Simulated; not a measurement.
# C7H16O3: single points with varied inputs

How do the results and run time of C7H16O3 respond when the settings are drawn wide?

Computed with an electronic-structure code, Gaussian basis. Level: the settings change from run to run.

## 1. The geometry

An earlier PBE0-D4 in a triple-zeta def2 set relaxation fixed the geometry.

SMILES `CCOC(OCC)OCC`, 26 atoms, charge 0, spin multiplicity 1.

Atoms are counted from 1 here; the program's logs count them from 0.

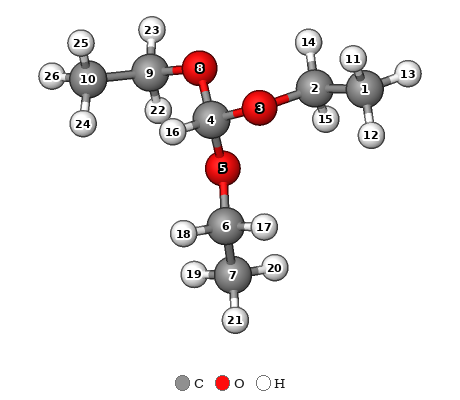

The geometry (carbon grey, oxygen red, hydrogen white); atoms are numbered from 1 in the order of the file.

## 2. B97M-V/x2c-TZVPPall

Set apart from the defaults: relativity set to none.

in.yaml reads:

```yaml
crystal:
  periodic: [false, false, false]
  atoms:
    - {symbol: C, position_ang: [0.428883, -0.678003, 3.500415]}
    - {symbol: C, position_ang: [-0.145298, -0.012008, 2.277110]}
    - {symbol: O, position_ang: [-0.136903, -0.968527, 1.222058]}
    - {symbol: C, position_ang: [-0.417210, -0.472461, -0.030177]}
    - {symbol: O, position_ang: [0.530698, 0.448951, -0.480328]}
    - {symbol: C, position_ang: [1.790019, -0.126676, -0.764109]}
    - {symbol: C, position_ang: [2.680977, 0.940130, -1.345379]}
    - {symbol: O, position_ang: [-1.643711, 0.158646, -0.001718]}
    - {symbol: C, position_ang: [-2.096034, 0.708478, -1.228312]}
    - {symbol: C, position_ang: [-2.391736, -0.332861, -2.287154]}
    - {symbol: H, position_ang: [-0.160336, -1.555454, 3.774308]}
    - {symbol: H, position_ang: [1.457733, -0.998927, 3.324089]}
    - {symbol: H, position_ang: [0.424073, 0.016188, 4.343740]}
    - {symbol: H, position_ang: [-1.170370, 0.324293, 2.456835]}
    - {symbol: H, position_ang: [0.448269, 0.861370, 1.987724]}
    - {symbol: H, position_ang: [-0.415081, -1.352089, -0.692868]}
    - {symbol: H, position_ang: [2.225562, -0.544969, 0.150992]}
    - {symbol: H, position_ang: [1.664021, -0.957565, -1.473970]}
    - {symbol: H, position_ang: [2.252946, 1.344498, -2.264774]}
    - {symbol: H, position_ang: [2.809013, 1.761362, -0.637520]}
    - {symbol: H, position_ang: [3.665574, 0.526991, -1.574739]}
    - {symbol: H, position_ang: [-1.370234, 1.439686, -1.595769]}
    - {symbol: H, position_ang: [-3.009682, 1.244479, -0.964602]}
    - {symbol: H, position_ang: [-1.485166, -0.827674, -2.642162]}
    - {symbol: H, position_ang: [-3.074785, -1.093966, -1.903918]}
    - {symbol: H, position_ang: [-2.861226, 0.146118, -3.149790]}
basis:
  gaussian: {orbitals: x2c-TZVPPall}
hamiltonian: {xc: {name: B97M-V}, pseudopotentials: {relativity: none}}
output: {forces: true}
```

Started as:

```console
dft run in.yaml --threads 4 --pin off --events-out ev --progress --plain --max-ram 66560MiB --backend cuda --devices 0, --max-vram 37GiB
```

Log (excerpt; [...] marks lines left out):

```text
Functional definition: B97M-V
  name "B97M-V"
  cite "Mardirossian & Head-Gordon, J. Chem. Phys. 142, 074111 (2015) doi:10.1063/1.4907719"
  cite "Becke, J. Chem. Phys. 107, 8554 (1997) doi:10.1063/1.475007"
  cite "Vydrov & Van Voorhis, J. Chem. Phys. 133, 244103 (2010) doi:10.1063/1.3521275"
  # Of w^i u^j: cxij and so on, Table III.
[...]
  gx(w, u) = cx00 + cx01*u + cx02*u^2 + (cx10 + cx11*u)*w
  gss(w, u) = css00 + css02*u^2 + css10*w + (css32*w^3 + css42*w^4)*u^2
  gos(w, u) = cos00 + cos01*u + cos03*u^3 + cos10*w + cos32*w^3*u^2
[...]
      + integral(e_c_pw_mod_opposite_spin*gos(b97_w_opposite, b97_u_opposite)) + vv10(b, c)
2657 factors; their error is unknown
[...]
mean field -13664.57369997 eV, -502.1638212933 hartree, gradient 4.5e-5 eV, S^2 0.000000; 0 other end points of the search recorded, 0 dependent functions left out
[...]
reference -13664.57379054 eV, -502.1638246215 hartree; 41, 41 occupied and 493, 493 virtual orbitals, 2657 factors
WARN: the results are in doubt because the basis set is contracted for relativity, which is off
Total energy: -13664.57379054 eV, -502.1638246215 hartree
Atom 0 at     0.428883    -0.678003     3.500415 Å, force     0.017851    -0.047665     0.024341 eV/Å
Atom 1 at    -0.145298    -0.012008     2.277110 Å, force    -0.052901     0.289627     0.153781 eV/Å
Atom 2 at    -0.136903    -0.968527     1.222058 Å, force     0.006819    -0.122552    -0.039430 eV/Å
[...]
Atom 10 at    -0.160336    -1.555454     3.774308 Å, force     0.121525     0.163924    -0.046840 eV/Å
Atom 11 at     1.457733    -0.998927     3.324089 Å, force    -0.193958     0.053080     0.039045 eV/Å
Atom 12 at     0.424073     0.016188     4.343740 Å, force     0.002185    -0.145174    -0.169680 eV/Å
Atom 13 at    -1.170370     0.324293     2.456835 Å, force     0.187082    -0.048921    -0.037215 eV/Å
Atom 14 at     0.448269     0.861370     1.987724 Å, force    -0.112512    -0.143783     0.042136 eV/Å
Atom 15 at    -0.415081    -1.352089    -0.692868 Å, force     0.016897     0.137551     0.121097 eV/Å
Atom 16 at     2.225562    -0.544969     0.150992 Å, force    -0.080310     0.056351    -0.150097 eV/Å
Atom 17 at     1.664021    -0.957565    -1.473970 Å, force     0.010789     0.123038     0.129583 eV/Å
Atom 18 at     2.252946     1.344498    -2.264774 Å, force     0.086474    -0.068357     0.175347 eV/Å
Atom 19 at     2.809013     1.761362    -0.637520 Å, force    -0.021019    -0.150042    -0.143520 eV/Å
Atom 20 at     3.665574     0.526991    -1.574739 Å, force    -0.200914     0.089945     0.045226 eV/Å
Atom 21 at    -1.370234     1.439686    -1.595769 Å, force    -0.141353    -0.125248     0.066148 eV/Å
Atom 22 at    -3.009682     1.244479    -0.964602 Å, force     0.193646    -0.104464    -0.034096 eV/Å
Atom 23 at    -1.485166    -0.827674    -2.642162 Å, force    -0.171940     0.084827     0.065019 eV/Å
Atom 24 at    -3.074785    -1.093966    -1.903918 Å, force     0.133441     0.135449    -0.078696 eV/Å
Atom 25 at    -2.861226     0.146118    -3.149790 Å, force     0.093395    -0.101495     0.166560 eV/Å
Dipole moment:     0.135804     0.077388    -0.221242 e Å
In doubt: the basis set is contracted for relativity, which is off
```

Run time: 11 s. Hardware: 1 × H100 (card shared with other runs) with 4 threads of AMD EPYC 7R13, shared host.

Largest force 0.332 eV/Å, dipole 1.30 D. The log holds a warning on this run.

## 3. revPBE0/cc-pVTZ-DK

Set apart from the defaults: atoms shaken by 0.15 Å, density fitting with cc-pVTZ-jkfit, D3(BJ) with three-body dispersion.

in.yaml reads:

```yaml
crystal:
  periodic: [false, false, false]
  atoms:
    - {symbol: C, position_ang: [0.442568, -0.808589, 3.567355]}
    - {symbol: C, position_ang: [-0.181060, 0.043300, 2.244511]}
    - {symbol: O, position_ang: [-0.286255, -1.140274, 1.394274]}
    - {symbol: C, position_ang: [-0.403330, -0.401594, -0.006923]}
    - {symbol: O, position_ang: [0.827100, 0.553153, -0.331725]}
    - {symbol: C, position_ang: [1.634313, -0.158520, -0.763995]}
    - {symbol: C, position_ang: [2.738333, 0.910429, -1.481353]}
    - {symbol: O, position_ang: [-1.557388, 0.324327, 0.024357]}
    - {symbol: C, position_ang: [-1.915586, 0.951719, -1.161205]}
    - {symbol: C, position_ang: [-2.366112, -0.435905, -1.862756]}
    - {symbol: H, position_ang: [-0.156410, -1.642673, 3.641413]}
    - {symbol: H, position_ang: [1.570838, -1.036734, 3.436540]}
    - {symbol: H, position_ang: [0.417259, -0.218525, 4.320247]}
    - {symbol: H, position_ang: [-1.238590, 0.090117, 2.526181]}
    - {symbol: H, position_ang: [0.307708, 1.047276, 1.673663]}
    - {symbol: H, position_ang: [-0.365591, -1.446848, -0.748309]}
    - {symbol: H, position_ang: [2.095538, -0.473727, 0.358272]}
    - {symbol: H, position_ang: [1.749088, -1.247059, -1.518618]}
    - {symbol: H, position_ang: [2.266725, 1.430145, -2.220849]}
    - {symbol: H, position_ang: [2.947949, 1.682804, -0.793288]}
    - {symbol: H, position_ang: [3.763233, 0.523331, -1.379494]}
    - {symbol: H, position_ang: [-1.502946, 1.530960, -1.674916]}
    - {symbol: H, position_ang: [-2.959588, 1.118897, -1.131409]}
    - {symbol: H, position_ang: [-1.492229, -0.901554, -2.830625]}
    - {symbol: H, position_ang: [-2.992235, -1.252502, -1.941980]}
    - {symbol: H, position_ang: [-3.099504, -0.065769, -3.026235]}
basis:
  gaussian: {orbitals: cc-pVTZ-DK, fitting: {mean_field: cc-pVTZ-jkfit}}
hamiltonian: {xc: {name: revPBE0}, dispersion: d3bjatm}
```

Launched as before.

Log (excerpt; [...] marks lines left out):

```text
Functional definition: revPBE0
  name "revPBE0"
  cite "Zhang & Yang, Phys. Rev. Lett. 80, 890 (1998) doi:10.1103/PhysRevLett.80.890"
  cite "Adamo & Barone, J. Chem. Phys. 110, 6158 (1999) doi:10.1063/1.478522"
  cite "Perdew, Burke & Ernzerhof, Phys. Rev. Lett. 77, 3865 (1996) doi:10.1103/PhysRevLett.77.3865"
[...]
1270 factors; integrals over basis functions are off by at most 7.2e-1 eV
[...]
mean field -13652.69578825 eV, -501.7273160886 hartree, gradient 6.5e-5 eV, S^2 0.000000; 0 other end points of the search recorded, 0 dependent functions left out
reference -13652.69584583 eV, -501.7273182048 hartree; 41, 41 occupied and 483, 483 virtual orbitals, 1270 factors
Total energy: -13653.92132299 eV, -501.7723536598 hartree
Relativity: scalar
```

It took 6 s on 1 × H100 (card shared with other runs) with 4 threads of AMD EPYC 7R13, shared host.

## 4. r2SCAN0/aug-cc-pVTZ

Set apart from the defaults: unrestricted orbitals.

in.yaml reads:

```yaml
crystal:
  periodic: [false, false, false]
  atoms:
    - {symbol: C, position_ang: [0.428883, -0.678003, 3.500415]}
    - {symbol: C, position_ang: [-0.145298, -0.012008, 2.277110]}
    - {symbol: O, position_ang: [-0.136903, -0.968527, 1.222058]}
    - {symbol: C, position_ang: [-0.417210, -0.472461, -0.030177]}
    - {symbol: O, position_ang: [0.530698, 0.448951, -0.480328]}
    - {symbol: C, position_ang: [1.790019, -0.126676, -0.764109]}
    - {symbol: C, position_ang: [2.680977, 0.940130, -1.345379]}
    - {symbol: O, position_ang: [-1.643711, 0.158646, -0.001718]}
    - {symbol: C, position_ang: [-2.096034, 0.708478, -1.228312]}
    - {symbol: C, position_ang: [-2.391736, -0.332861, -2.287154]}
    - {symbol: H, position_ang: [-0.160336, -1.555454, 3.774308]}
    - {symbol: H, position_ang: [1.457733, -0.998927, 3.324089]}
    - {symbol: H, position_ang: [0.424073, 0.016188, 4.343740]}
    - {symbol: H, position_ang: [-1.170370, 0.324293, 2.456835]}
    - {symbol: H, position_ang: [0.448269, 0.861370, 1.987724]}
    - {symbol: H, position_ang: [-0.415081, -1.352089, -0.692868]}
    - {symbol: H, position_ang: [2.225562, -0.544969, 0.150992]}
    - {symbol: H, position_ang: [1.664021, -0.957565, -1.473970]}
    - {symbol: H, position_ang: [2.252946, 1.344498, -2.264774]}
    - {symbol: H, position_ang: [2.809013, 1.761362, -0.637520]}
    - {symbol: H, position_ang: [3.665574, 0.526991, -1.574739]}
    - {symbol: H, position_ang: [-1.370234, 1.439686, -1.595769]}
    - {symbol: H, position_ang: [-3.009682, 1.244479, -0.964602]}
    - {symbol: H, position_ang: [-1.485166, -0.827674, -2.642162]}
    - {symbol: H, position_ang: [-3.074785, -1.093966, -1.903918]}
    - {symbol: H, position_ang: [-2.861226, 0.146118, -3.149790]}
basis:
  gaussian: {orbitals: aug-cc-pVTZ}
magnetization: {spin_polarized: true, initial_magnetization: 0}
hamiltonian: {xc: {name: r2SCAN0}}
```

Same command.

Log (excerpt; [...] marks lines left out):

```text
Functional definition: r2SCAN0
  name "r2SCAN0"
  cite "Bursch, Neugebauer, Ehlert & Grimme, J. Chem. Phys. 156, 134105 (2022) doi:10.1063/5.0086040"
  cite "Furness, Kaplan, Ning, Perdew & Sun, J. Phys. Chem. Lett. 11, 8208 (2020) doi:10.1021/acs.jpclett.0c02405"
  cite "Furness, Kaplan, Ning, Perdew & Sun, J. Phys. Chem. Lett. 11, 9248 (2020) doi:10.1021/acs.jpclett.0c03077"
  parent r2scan
[...]
3060 factors; their error is unknown
[...]
mean field -13657.06960706 eV, -501.8880509651 hartree, gradient 2.0e-5 eV, S^2 0.000000; 0 other end points of the search recorded, 0 dependent functions left out
reference -13657.06963421 eV, -501.8880519630 hartree; 41, 41 occupied and 787, 787 virtual orbitals, 3060 factors
Total energy: -13657.06963421 eV, -501.8880519630 hartree
```

Wall time 12 s (1 × H100 (card shared with other runs) with 4 threads of AMD EPYC 7R13, shared host); peak host memory 1.7 GiB.

⟨S²⟩ 0.000.

## 5. RPBE/cc-pVDZ

This run has atoms shaken by 0.08 Å, D3(BJ) with three-body dispersion.

in.yaml reads:

```yaml
crystal:
  periodic: [false, false, false]
  atoms:
    - {symbol: C, position_ang: [0.351527, -0.779228, 3.628534]}
    - {symbol: C, position_ang: [-0.146196, 0.006845, 2.216253]}
    - {symbol: O, position_ang: [-0.219519, -0.889988, 1.306655]}
    - {symbol: C, position_ang: [-0.599012, -0.521649, -0.000536]}
    - {symbol: O, position_ang: [0.611949, 0.599639, -0.482225]}
    - {symbol: C, position_ang: [1.656830, -0.070843, -0.869730]}
    - {symbol: C, position_ang: [2.704285, 0.977015, -1.287626]}
    - {symbol: O, position_ang: [-1.585766, 0.241025, 0.049592]}
    - {symbol: C, position_ang: [-2.270483, 0.808226, -1.302041]}
    - {symbol: C, position_ang: [-2.312401, -0.196970, -2.232474]}
    - {symbol: H, position_ang: [-0.070858, -1.661761, 3.831703]}
    - {symbol: H, position_ang: [1.614866, -1.033936, 3.271785]}
    - {symbol: H, position_ang: [0.373366, 0.101421, 4.322196]}
    - {symbol: H, position_ang: [-1.160379, 0.333678, 2.450649]}
    - {symbol: H, position_ang: [0.434282, 0.861179, 1.830486]}
    - {symbol: H, position_ang: [-0.431371, -1.448058, -0.663110]}
    - {symbol: H, position_ang: [2.187254, -0.456902, 0.086550]}
    - {symbol: H, position_ang: [1.647339, -0.971621, -1.544361]}
    - {symbol: H, position_ang: [2.349463, 1.492996, -2.407142]}
    - {symbol: H, position_ang: [2.874183, 1.738975, -0.541132]}
    - {symbol: H, position_ang: [3.697489, 0.506801, -1.523830]}
    - {symbol: H, position_ang: [-1.413159, 1.504927, -1.618345]}
    - {symbol: H, position_ang: [-2.969948, 1.136282, -1.010767]}
    - {symbol: H, position_ang: [-1.486784, -0.794189, -2.561664]}
    - {symbol: H, position_ang: [-3.227470, -1.184116, -1.813260]}
    - {symbol: H, position_ang: [-2.853769, 0.169703, -3.302443]}
basis:
  gaussian: {orbitals: cc-pVDZ}
hamiltonian: {xc: {name: RPBE}, dispersion: d3bjatm}
output: {forces: true}
```

Started as:

```console
dft run in.yaml --threads 4 --pin off --events-out ev --progress --plain --max-ram 66560MiB --backend cpu
```

Log (excerpt; [...] marks lines left out):

```text
Functional definition: RPBE
  name "RPBE"
  cite "Hammer, Hansen & Nørskov, Phys. Rev. B 59, 7413 (1999) doi:10.1103/PhysRevB.59.7413"
  cite "Perdew, Burke & Ernzerhof, Phys. Rev. Lett. 77, 3865 (1996) doi:10.1103/PhysRevLett.77.3865"
[...]
2593 factors; their error is unknown
[...]
mean field -13653.55491780 eV, -501.7588885174 hartree, gradient 2.3e-5 eV, S^2 0.000000; 0 other end points of the search recorded, 0 dependent functions left out
[...]
reference -13653.55496569 eV, -501.7588902771 hartree; 41, 41 occupied and 179, 179 virtual orbitals, 2593 factors
Total energy: -13655.94658650 eV, -501.8467807208 hartree
Atom 0 at     0.351527    -0.779228     3.628534 Å, force     6.060591     6.385225    -4.674196 eV/Å
Atom 1 at    -0.146196     0.006845     2.216253 Å, force    -0.268717     2.071942     5.942446 eV/Å
[...]
Atom 16 at     2.187254    -0.456902     0.086550 Å, force    -0.222751    -0.599638    -0.596792 eV/Å
Atom 17 at     1.647339    -0.971621    -1.544361 Å, force    -0.653187     0.358717    -0.347198 eV/Å
Atom 18 at     2.349463     1.492996    -2.407142 Å, force     0.840209    -0.908072     2.882264 eV/Å
Atom 19 at     2.874183     1.738975    -0.541132 Å, force    -0.221764     0.693424     0.543556 eV/Å
Atom 20 at     3.697489     0.506801    -1.523830 Å, force    -0.357317     0.067069     0.112054 eV/Å
Atom 21 at    -1.413159     1.504927    -1.618345 Å, force    -1.199404    -0.051534     0.538787 eV/Å
Atom 22 at    -2.969948     1.136282    -1.010767 Å, force   -18.247918     8.785456     7.547099 eV/Å
Atom 23 at    -1.486784    -0.794189    -2.561664 Å, force     1.301047    -0.115633     0.033809 eV/Å
Atom 24 at    -3.227470    -1.184116    -1.813260 Å, force     2.126616     2.302452    -1.030125 eV/Å
Atom 25 at    -2.853769     0.169703    -3.302443 Å, force     1.118808    -0.615279     2.448142 eV/Å
Dipole moment:    -0.596640    -0.034896    -0.404872 e Å
```

Run time: 5.5 s. Hardware: 4 threads of AMD EPYC 7R13, shared host.

Largest force 23.194 eV/Å, dipole 3.47 D.

## 6. B3LYP/6-31++G**

This run has D3(BJ) with three-body dispersion.

in.yaml reads:

```yaml
crystal:
  periodic: [false, false, false]
  atoms:
    - {symbol: C, position_ang: [0.428883, -0.678003, 3.500415]}
    - {symbol: C, position_ang: [-0.145298, -0.012008, 2.277110]}
    - {symbol: O, position_ang: [-0.136903, -0.968527, 1.222058]}
    - {symbol: C, position_ang: [-0.417210, -0.472461, -0.030177]}
    - {symbol: O, position_ang: [0.530698, 0.448951, -0.480328]}
    - {symbol: C, position_ang: [1.790019, -0.126676, -0.764109]}
    - {symbol: C, position_ang: [2.680977, 0.940130, -1.345379]}
    - {symbol: O, position_ang: [-1.643711, 0.158646, -0.001718]}
    - {symbol: C, position_ang: [-2.096034, 0.708478, -1.228312]}
    - {symbol: C, position_ang: [-2.391736, -0.332861, -2.287154]}
    - {symbol: H, position_ang: [-0.160336, -1.555454, 3.774308]}
    - {symbol: H, position_ang: [1.457733, -0.998927, 3.324089]}
    - {symbol: H, position_ang: [0.424073, 0.016188, 4.343740]}
    - {symbol: H, position_ang: [-1.170370, 0.324293, 2.456835]}
    - {symbol: H, position_ang: [0.448269, 0.861370, 1.987724]}
    - {symbol: H, position_ang: [-0.415081, -1.352089, -0.692868]}
    - {symbol: H, position_ang: [2.225562, -0.544969, 0.150992]}
    - {symbol: H, position_ang: [1.664021, -0.957565, -1.473970]}
    - {symbol: H, position_ang: [2.252946, 1.344498, -2.264774]}
    - {symbol: H, position_ang: [2.809013, 1.761362, -0.637520]}
    - {symbol: H, position_ang: [3.665574, 0.526991, -1.574739]}
    - {symbol: H, position_ang: [-1.370234, 1.439686, -1.595769]}
    - {symbol: H, position_ang: [-3.009682, 1.244479, -0.964602]}
    - {symbol: H, position_ang: [-1.485166, -0.827674, -2.642162]}
    - {symbol: H, position_ang: [-3.074785, -1.093966, -1.903918]}
    - {symbol: H, position_ang: [-2.861226, 0.146118, -3.149790]}
basis:
  gaussian: {orbitals: "6-31++G**"}
hamiltonian: {xc: {name: B3LYP}, dispersion: d3bjatm}
output: {forces: true}
```

Started as:

```console
dft run in.yaml --threads 4 --pin off --events-out ev --progress --plain --max-ram 66560MiB --backend cuda --devices 0, --max-vram 37GiB
```

Log (excerpt; [...] marks lines left out):

```text
Functional definition: B3LYP
  name "B3LYP"
  cite "Stephens, Devlin, Chabalowski & Frisch, J. Phys. Chem. 98, 11623 (1994) doi:10.1021/j100096a001"
  cite "Becke, Phys. Rev. A 38, 3098 (1988) doi:10.1103/PhysRevA.38.3098"
  cite "Lee, Yang & Parr, Phys. Rev. B 37, 785 (1988) doi:10.1103/PhysRevB.37.785"
  cite "Vosko, Wilk & Nusair, Can. J. Phys. 58, 1200 (1980) doi:10.1139/p80-159"
[...]
2586 factors; integrals over basis functions are off by at most 1.1e-3 eV
[...]
mean field -13662.18420450 eV, -502.0760089544 hartree, gradient 1.9e-5 eV, S^2 0.000000; 0 other end points of the search recorded, 0 dependent functions left out
[...]
reference -13662.18471780 eV, -502.0760278179 hartree; 41, 41 occupied and 245, 245 virtual orbitals, 2586 factors
Total energy: -13663.10293314 eV, -502.1097716090 hartree
[...]
Atom 16 at     2.225562    -0.544969     0.150992 Å, force     0.017079    -0.024122     0.059702 eV/Å
Atom 17 at     1.664021    -0.957565    -1.473970 Å, force    -0.010255    -0.054839    -0.045167 eV/Å
Atom 18 at     2.252946     1.344498    -2.264774 Å, force    -0.029834     0.042382    -0.077402 eV/Å
Atom 19 at     2.809013     1.761362    -0.637520 Å, force     0.012986     0.074530     0.052598 eV/Å
Atom 20 at     3.665574     0.526991    -1.574739 Å, force     0.090430    -0.031514    -0.022954 eV/Å
Atom 21 at    -1.370234     1.439686    -1.595769 Å, force     0.050641     0.046131    -0.011553 eV/Å
Atom 22 at    -3.009682     1.244479    -0.964602 Å, force    -0.060158     0.035188     0.028359 eV/Å
Atom 23 at    -1.485166    -0.827674    -2.642162 Å, force     0.060884    -0.048982    -0.038921 eV/Å
Atom 24 at    -3.074785    -1.093966    -1.903918 Å, force    -0.053629    -0.070806     0.025089 eV/Å
Atom 25 at    -2.861226     0.146118    -3.149790 Å, force    -0.039005     0.036870    -0.079354 eV/Å
Dipole moment:     0.161589     0.083167    -0.253276 e Å
```

It took 5.5 s on 1 × H100 (card shared with other runs) with 4 threads of AMD EPYC 7R13, shared host.

Largest force 0.477 eV/Å, dipole 1.50 D.

## 7. rPW86-PBE/def2-SVPD

Options: density fitting with cc-pVTZ-jkfit, a point charge of -1.00 e beside it, D4 dispersion.

Edit in.yaml of step 6 so:

```diff
@@ -30,4 +30,3 @@
 basis:
-  gaussian: {orbitals: "6-31++G**"}
-hamiltonian: {xc: {name: B3LYP}, dispersion: d3bjatm}
-output: {forces: true}
+  gaussian: {orbitals: def2-SVPD, fitting: {mean_field: cc-pVTZ-jkfit}, point_charges: [{charge: -1.00, position_ang: [7.372, 0.330, -1.000]}]}
+hamiltonian: {xc: {name: rPW86-PBE}, dispersion: d4}
```

Same command.

Log:

```text
Functional definition: rPW86-PBE
  name "rPW86-PBE"
  cite "Murray, Lee & Langreth, J. Chem. Theory Comput. 5, 2754 (2009) doi:10.1021/ct900365q"
  cite "Perdew, Burke & Ernzerhof, Phys. Rev. Lett. 77, 3865 (1996) doi:10.1103/PhysRevLett.77.3865"
  parent pbe
  exchange = rpw86_x
  correlation = pbe_c
1270 factors; integrals over basis functions are off by at most 1.1e-1 eV
mean field evaluation 1: about -13655.7702 eV, gradient 1.0e2 eV
mean field evaluation 2: about -13613.7615 eV, gradient 1.7e2 eV
mean field evaluation 4: about -13679.8929 eV, gradient 1.4e1 eV
mean field evaluation 8: about -13680.2501 eV, gradient 3.8e-1 eV
mean field evaluation 16: about -13680.2503 eV, gradient 1.0e-4 eV
mean field -13680.25034354 eV, -502.7399273185 hartree, gradient 2.9e-5 eV, S^2 0.000000; 0 other end points of the search recorded, 0 dependent functions left out
reference -13680.25051194 eV, -502.7399335071 hartree; 41, 41 occupied and 296, 296 virtual orbitals, 1270 factors
Total energy: -13680.87659604 eV, -502.7629416734 hartree
```

Run time: 4.7 s. Hardware: 1 × H100 (card shared with other runs) with 4 threads of AMD EPYC 7R13, shared host.

[end of part 1 of 2]
